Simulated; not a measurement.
# Field-gradient calculation of Sb$_{8}$BrO$_{19}$ (charge +1) (part 1 of 4)

- system: Sb$_{8}$BrO$_{19}$ (defect cell, 28 atoms in the cell, total charge +1)
- method: DFT, PBE, plane waves, PAW, spin-polarised

The structure derives from an entry of the Crystallography Open Database. Figures and captions count atoms from 1; the log counts them from 0 in places.

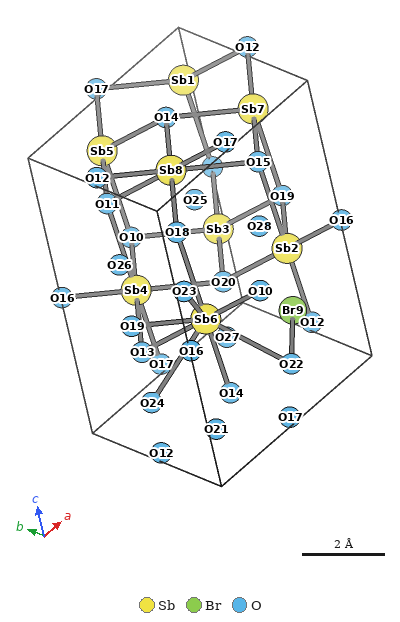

The structure as given in the input (ball-and-stick view of the cell of the calculation, seen slightly off an axis; atoms are numbered from 1 in the order of the input).

Input
```yaml
crystal:
  lattice:
    - [0.0, 5.11, 5.11]
    - [5.11, 0.0, 5.11]
    - [5.11, 5.11, 0.0]
  atoms:
    - { symbol: Sb, position: [0.885, 0.885, 0.885] }
    - { symbol: Sb, position: [0.905, 0.365, 0.365] }
    - { symbol: Sb, position: [0.885, 0.885, 0.345] }
    - { symbol: Sb, position: [0.365, 0.905, 0.365] }
    - { symbol: Sb, position: [0.345, 0.885, 0.885] }
    - { symbol: Sb, position: [0.365, 0.365, 0.365] }
    - { symbol: Sb, position: [0.885, 0.345, 0.885] }
    - { symbol: Sb, position: [0.365, 0.365, 0.905] }
    - { symbol: Br, position: [0.77, 0.23, 0.23], spin: 1.0 }
    - { symbol: O, position: [0.48, 0.02, 0.48] }
    - { symbol: O, position: [0.23, 0.77, 0.77] }
    - { symbol: O, position: [0.02, 0.48, 0.02] }
    - { symbol: O, position: [0.23, 0.77, 0.23] }
    - { symbol: O, position: [0.48, 0.48, 0.02] }
    - { symbol: O, position: [0.77, 0.23, 0.77] }
    - { symbol: O, position: [0.02, 0.02, 0.48] }
    - { symbol: O, position: [0.48, 0.02, 0.02] }
    - { symbol: O, position: [0.23, 0.23, 0.77] }
    - { symbol: O, position: [0.02, 0.48, 0.48] }
    - { symbol: O, position: [0.77, 0.77, 0.23] }
    - { symbol: O, position: [0.125, 0.125, 0.125] }
    - { symbol: O, position: [0.625, 0.125, 0.125] }
    - { symbol: O, position: [0.125, 0.125, 0.625] }
    - { symbol: O, position: [0.125, 0.625, 0.125] }
    - { symbol: O, position: [0.625, 0.625, 0.625] }
    - { symbol: O, position: [0.125, 0.625, 0.625] }
    - { symbol: O, position: [0.625, 0.625, 0.125] }
    - { symbol: O, position: [0.625, 0.125, 0.625] }
magnetization:
  spin_polarized: true
kpoints:
  mp_grid: { grid: [2, 2, 2] }
scf:
  occupations: { method: fermi_dirac, width: 0.01 }
  mixing: { algorithm: anderson, beta: 0.05, ndim: 16 }
hamiltonian:
  xc: pbe
  pseudopotentials: { kind: paw }
output:
  forces: true
  stress: true
  populations: true
  efg:
    quadrupole_moments_barn: { Sb: -0.543, Br: 0.2579, O: -0.02558 }
    contact_densities: true
total_charge: 1
```

Machine: 4 threads of Arm Neoverse V2, 24 GiB of memory available, shared host.

Launched with:
```bash
dft run input.yaml --threads 4 --pin off --max-ram 8192MiB --backend cpu --events-out ev --progress --plain --runs-dir out
```

The program's output
```
Sb: output.efg is read without spin–orbit coupling, which moves field gradients at and beside such atoms by some per cent and up to a factor of two; PAW files take it under magnetization.noncollinear and magnetization.spin_orbit
Engine: dft, aarch64-unknown-linux-gnu
Pseudopotentials: kind: paw
Pseudopotential: Sb, paw, valence charge 15, recommended cutoff 420 eV (normal), Sb.paw
Pseudopotential: Br, paw, valence charge 7, recommended cutoff 420 eV (normal), Br.paw
Pseudopotential: O, paw, valence charge 6, recommended cutoff 420 eV (normal), O.paw
Functional definition: PBE
  parameter kappa = 0.804
  parameter beta = 0.06672455060314922
  exchange = pbe_x(kappa = kappa, mu = beta*pi^2/3)
  correlation = pbe_c(beta = beta)
Crystal: 28 atoms, lattice volume = 266.866 Å³
Basis set: ecut = 420 eV, 5161 PW (Γ), exchange–correlation on 100×100×100 points (8 copies of the dense FFT grid, shifted against one another)
Bands: 149, of which v1, the nominal top of the filled ones, is band 120 counted from 1 (119 counted from 0)
Symmetry: 4 space group operations
Space group: Imm2 (ITA 44), of the structure as read, at distance tolerance 6.4e-5 Å
Magnetic group: BNS 44.229 (UNI 327), of the structure as read, at distance tolerance 6.4e-5 Å
k-points: 5 of 8
Non-local potential: Sb, projectors of the file, l = 0: 2, l = 1: 2, l = 2: 2, l = 3: 2
Non-local potential: Br, projectors of the file, l = 0: 2, l = 1: 2, l = 2: 2
Non-local potential: O, projectors of the file, l = 0: 2, l = 1: 2, l = 2: 1
PAW form: soft (Blöchl's): semilocal exchange-correlation on the pseudo side does not see the compensation charge
PAW one-centre angular grid: Sb, 590 points (default); XC on 64 Gauss nodes
PAW one-centre angular grid: Br, 110 points (default); XC on 64 Gauss nodes
PAW one-centre angular grid: O, 110 points (default); XC on 64 Gauss nodes
Initial density: superposition of atomic densities (chi_scale 0.1, normalization cell, long waves kept (reshape's long-wave potential 0.10 eV rms))
Starting moments: Σ|m| = 1 μB on 1 of 28 sites
Initial wavefunctions: pseudopotential atomic-orbital guess
Functional: x = pbe(κ = 0.804, μ = 0.2195149727645171), c = pbe(β = 0.06672455060314922)
```

Cost: the run behind this (28 atoms in its input) took 1.7 min on 4 threads of Arm Neoverse V2. The machine was shared, so the time is rough. The program was a development build.
